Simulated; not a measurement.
Single-point calculation of Ba$_{3}$PbO

- system: Ba$_{3}$PbO (Pm-3m, 5 atoms in the cell)
- method: DFT r2SCAN, scalar-relativistic, plane waves, PAW, no spin polarisation

The structure derives from an entry of the Crystallography Open Database. Figures and captions count atoms from 1; the log counts them from 0 in places.

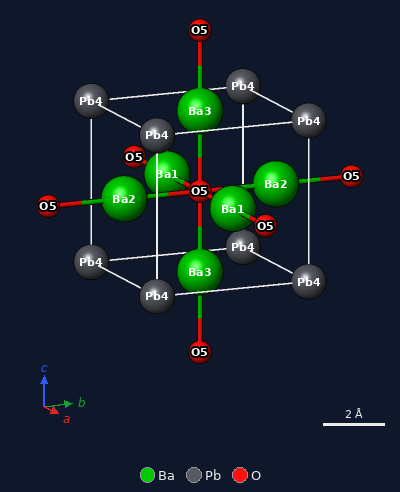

Figure 1. The structure (ball-and-stick view of the cell of the calculation, seen slightly off an axis; bonded neighbours outside the cell are drawn too; atoms are numbered from 1 in the order of the input). An atom can appear more than once, as a periodic image.

## Input file
```yaml
crystal:
  lattice:
    - [5.459, 0.0, 0.0]
    - [0.0, 5.459, 0.0]
    - [0.0, 0.0, 5.459]
  atoms:
    - { symbol: Ba, position: [0.0, 0.5, 0.5] }
    - { symbol: Ba, position: [0.5, 0.0, 0.5] }
    - { symbol: Ba, position: [0.5, 0.5, 0.0] }
    - { symbol: Pb, position: [0.0, 0.0, 0.0] }
    - { symbol: O, position: [0.5, 0.5, 0.5] }
basis:
  ecutwfc: 500
kpoints:
  mp_grid: { grid: [4, 4, 4] }
hamiltonian:
  xc: r2scan
scf:
  occupations: { method: gaussian, width: 0.1 }
output:
  forces: true
  stress: true
  eigenvalues: true
```

Hardware: 1 thread of Arm Neoverse V1, 24 GiB of memory available, shared host.

Run as:
```bash
dft run input.yaml --threads 1 --pin off --max-ram 2560MiB --backend cpu --events-out ev --progress --plain --runs-dir out
```

## What the program printed
```
Engine: dft, aarch64-unknown-linux-gnu
Pseudopotentials: kind: paw
Pseudopotential: Ba, paw, valence charge 10, recommended cutoff 500 eV (meta_gga), Ba.paw
Pseudopotential: Pb, paw, valence charge 14, recommended cutoff 500 eV (meta_gga), Pb.paw
Pseudopotential: O, paw, valence charge 6, recommended cutoff 500 eV (meta_gga), O.paw
Functional definition: r2SCAN
  parameter k0 = 0.174
  parameter k1 = 0.065
  parameter a1 = 4.9479
  exchange = r2scan_x(k0 = k0, k1 = k1, a1 = a1)
  correlation = r2scan_c
Crystal: 5 atoms, lattice volume = 162.682 Å³
Basis set: ecut = 500 eV, 4139 PW (Γ), exchange–correlation on 160×160×160 points (64 copies of the dense FFT grid, shifted against one another)
Bands: 30, of which v1, the nominal top of the filled ones, is band 25 counted from 1 (24 counted from 0)
Symmetry: 48 space group operations
Space group: Pm-3m (ITA 221), of the structure as read, at distance tolerance 5.5e-5 Å
k-points: 10 of 64
Non-local potential: Ba, projectors of the file, l = 0: 3, l = 1: 2, l = 2: 2, l = 3: 2
Non-local potential: Pb, projectors of the file, l = 0: 2, l = 1: 2, l = 2: 2, l = 3: 2
Non-local potential: O, projectors of the file, l = 0: 2, l = 1: 2, l = 2: 1
PAW form: soft (Blöchl's): semilocal exchange-correlation on the pseudo side does not see the compensation charge
PAW frozen core: Ba, regenerated for the run's functional (the file was generated under x = pbe(κ = 0.804, μ = 0.2195149727645171), c = pbe(β = 0.06672455060314922))
PAW frozen core: Pb, regenerated for the run's functional (the file was generated under x = pbe(κ = 0.804, μ = 0.2195149727645171), c = pbe(β = 0.06672455060314922))
PAW frozen core: O, regenerated for the run's functional (the file was generated under x = pbe(κ = 0.804, μ = 0.2195149727645171), c = pbe(β = 0.06672455060314922))
PAW one-centre angular grid: Ba, 302 points (default); XC on 160 Gauss nodes
PAW one-centre angular grid: Pb, 590 points (default); XC on 160 Gauss nodes
PAW one-centre angular grid: O, 302 points (default); XC on 160 Gauss nodes
Initial density: superposition of atomic densities (neutral atoms: chi_scale 0, normalization atom), corrected by the library's trained network
Initial wavefunctions: pseudopotential atomic-orbital guess
Functional: x = r2scan, c = r2scan; τ floored in thin density (d = 2e-4 eV/Å³)
SCF iter   1: F=—  HF=-30388.039243 eV  |F-HF|=—  |Δ(HF+E_count)|=         —  Δρ=7.76e-3  dr2=2.26e-1  dr2_τ=6.57e-2  ethr=1.77e-3  ⟨swp⟩=10.2  Hψ=3876  notcnv=0
automatic band count: the SCF goes on with 35 bands, as 30 were too few: the levels above may hold too much charge
preconditioner: auto → Resta (q_TF=auto, 2.241 Å⁻¹)  ε∞=2.8  [insulator: Δε(μ)=0.298 eV  Ē_g=13.930 eV  σ=0.100 eV  W_gap=0.71  n_scr=26 (ndim 8)  ℏωp=18.9 eV  f_vac=0.000  D(μ)=0.57/eV (n_scr^D=0)  ε∞_Penn≈2.8]
SCF iter   2: F=—  HF=-30388.222345 eV  |F-HF|=—  |Δ(HF+E_count)|=   1.83e-1  Δρ=3.55e-3  dr2=2.90e-2  dr2_τ=3.12e-3  ethr=4.52e-4  ⟨swp⟩=2.9  Hψ=733  notcnv=0  defer=36
SCF iter   3: F=—  HF=-30388.218727 eV  |F-HF|=—  |Δ(HF+E_count)|=   3.62e-3  Δρ=1.51e-3  dr2=4.64e-3  dr2_τ=7.78e-4  ethr=5.81e-5  ⟨swp⟩=2.1  Hψ=571  notcnv=0  defer=36
SCF iter   4: F=—  HF=-30388.218382 eV  |F-HF|=—  |Δ(HF+E_count)|=   3.44e-4  Δρ=7.28e-4  dr2=5.85e-4  dr2_τ=8.80e-5  ethr=9.28e-6  ⟨swp⟩=2.0  Hψ=504  notcnv=0  defer=36
SCF iter   5: F=—  HF=-30388.218514 eV  |F-HF|=—  |Δ(HF+E_count)|=   1.32e-4  Δρ=1.86e-4  dr2=6.36e-5  dr2_τ=2.74e-6  ethr=1.17e-6  ⟨swp⟩=2.0  Hψ=526  notcnv=0  defer=36
SCF iter   6: F=—  HF=-30388.218545 eV  |F-HF|=—  |Δ(HF+E_count)|=   3.12e-5  Δρ=2.16e-5  dr2=7.39e-7  dr2_τ=6.58e-8  ethr=1.27e-7  ⟨swp⟩=3.0  Hψ=594  notcnv=0  defer=36
SCF iter   7: F=-30388.218546 eV  HF=-30388.218546 eV  |F-HF|=4.27e-9  |Δ(HF+E_count)|=   6.81e-7  Δρ=4.77e-6  dr2=4.23e-8  dr2_τ=2.60e-9  ethr=2.00e-10  ⟨swp⟩=12.5  Hψ=2244  notcnv=0
SCF 1 converged in 7 iterations: F = -30388.218546 eV  dr2 = 4.23e-8
  greatest PAW one-centre occupation: 0.973 electrons in one spin orbital (limit 2), on the Pb atom at site 3 (counted from 0), in its partial waves of l = 2
```

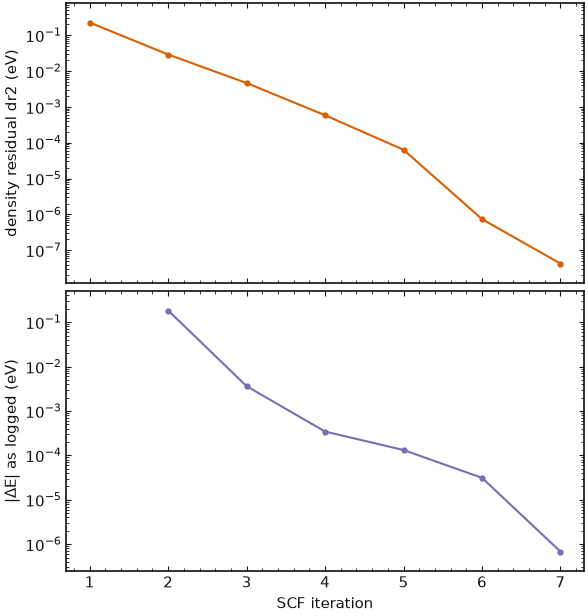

Figure 2. Convergence of the self-consistent field: density residual dr2 and size of the energy change against the SCF iteration. The residual falls at every step.

```
SCF converged after 7 iterations
Free energy (F): -30388.218546 eV
Harris-Foulkes:  -30388.218546 eV  (|F-HF|=4.27e-9)
Internal energy: -30388.215764 eV  (E = F + TS)
E sigma→0 (E₀):  -30388.217155 eV
Entropy (-TS):   -0.002782 eV (-0.556 meV/atom)
Fermi energy:    9.864786 eV
--- Per-component energies (eV) ---
  E_band       = -197.086861
  E_kinetic    = 975.634743
  E_local      = -2418.121544  (includes V_loc(G=0)·N_el)
  E_nonlocal   = 565.072078
  E_hartree    = 915.340869
  E_xc         = -753.660729
  E_vxc        = -695.131549  (∫ρ·V_xc dr)
  E_paw        = -26353.275375  (= ΣΔE_a)
  E_vpaw       = -494.556998  (= ΣTr[D̂ρ^β])
  E_aug_tail   = 0.001010  (compensation charges beyond the density's cutoff)
  E_vtau       = 39.329083  (kinetic-family band-sum trace: ∫τ·v_τ [+ j·A + Jᵃ·Aᵃ] dr)
  E_ewald      = -3320.351626
  E_core_change = 1.144809  (= ΣΔE_core)
  E_smearing   = -0.002782  (= −TS)
  E_closure    = -0.000000  (closes the sum)
  Σ components = -30388.218546   (vs F -30388.218546, Δ=0.00e0)
--- Forces (eV/Å), atoms counted from 1 ---
  atom   1  Ba     0.00000000    -0.00000000     0.00000000
  atom   2  Ba    -0.00000000    -0.00000000    -0.00000000
  atom   3  Ba    -0.00000000    -0.00000000     0.00000000
  atom   4  Pb    -0.00000000    -0.00000000    -0.00000000
  atom   5  O      0.00000000    -0.00000000     0.00000000
  max |Σ_I F_I| component: 3.14e-29 eV/Å
--- Stress (GPa, compression-positive) ---
        0.606953       0.000000       0.000000
        0.000000       0.606953      -0.000000
        0.000000      -0.000000       0.606953
  P = ⅓ Tr σ = 0.6070 GPa (6.070 kbar)
--- Band table (eV; the first three rows and the last of 10) ---
  k-point 0: bands = ["-19.8979", "-19.6269", "-19.6269", "-9.4300", "-6.7001", "-6.7001", "-6.7001", "-6.6889", "-6.6889", "-5.2519", "-5.2519", "-5.2519", "-4.4873", "-4.4873", "-4.4873", "-4.1529", "-4.1529", "-4.1529", "1.4294", "6.5580", "6.5580", "6.5580", "9.6137", "9.6137", "9.9006", "9.9006", "9.9006", "10.0066", "10.0066", "10.0066", "11.2238", "13.1721", "13.3697", "13.3697", "13.3697"]
  k-point 1: bands = ["-19.8633", "-19.6596", "-19.6263", "-9.5405", "-6.7089", "-6.7089", "-6.7000", "-6.6948", "-6.6868", "-5.1620", "-5.1620", "-5.0139", "-4.5256", "-4.5256", "-4.4978", "-4.2085", "-4.2085", "-4.1700", "1.6377", "5.9053", "6.5092", "6.5092", "8.1709", "9.2137", "9.2137", "10.0647", "10.1506", "10.6298", "11.0567", "11.0567", "12.6274", "12.7450", "13.5675", "14.0756", "14.0756"]
  k-point 2: bands = ["-19.8090", "-19.7121", "-19.6258", "-9.6422", "-6.7175", "-6.7175", "-6.7008", "-6.6999", "-6.6846", "-5.0373", "-5.0373", "-4.8082", "-4.6133", "-4.6133", "-4.5082", "-4.2496", "-4.2496", "-4.1498", "1.8624", "5.3273", "6.4674", "6.4674", "7.3728", "8.9030", "8.9030", "10.2897", "11.0241", "11.9446", "12.0345", "12.1071", "12.6772", "12.6772", "12.8552", "12.8552", "13.4207"]
  k-point 9: bands = ["-19.7092", "-19.7092", "-19.7092", "-10.0703", "-6.6992", "-6.6992", "-6.6992", "-6.6829", "-6.6829", "-5.1035", "-5.1035", "-5.1035", "-4.2187", "-4.1330", "-4.1330", "-4.1330", "-4.0982", "-4.0982", "1.6180", "5.0170", "5.0170", "5.0170", "9.3467", "9.3467", "9.3467", "10.8078", "10.8078", "10.8078", "12.0203", "12.0203", "12.0203", "12.1019", "14.0955", "14.0955", "15.2856"]
```

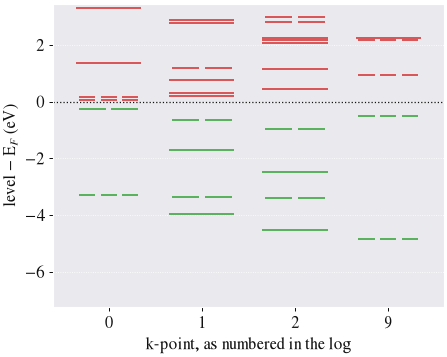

Figure 3. Kohn–Sham levels near the Fermi level (dotted) at the few k-points that the log prints; levels within 0.02 eV of each other stand side by side. The system is metallic on the full mesh.

## Summary

- outcome: converged
- space group (tolerance 0.01 Å): Pm-3m (221)
- electrons treated: 50
- free energy: −30388.2185 eV
- Fermi energy: 9.865 eV
- gap on the k-point mesh: none (metallic)
- pressure: 0.61 GPa
- largest force (length of the vector): under 0.001 eV/Å
- wall time: 13 s
- peak memory: 0.68 GiB

## Notes

Spin–orbit coupling is left out, which matters for Pb.
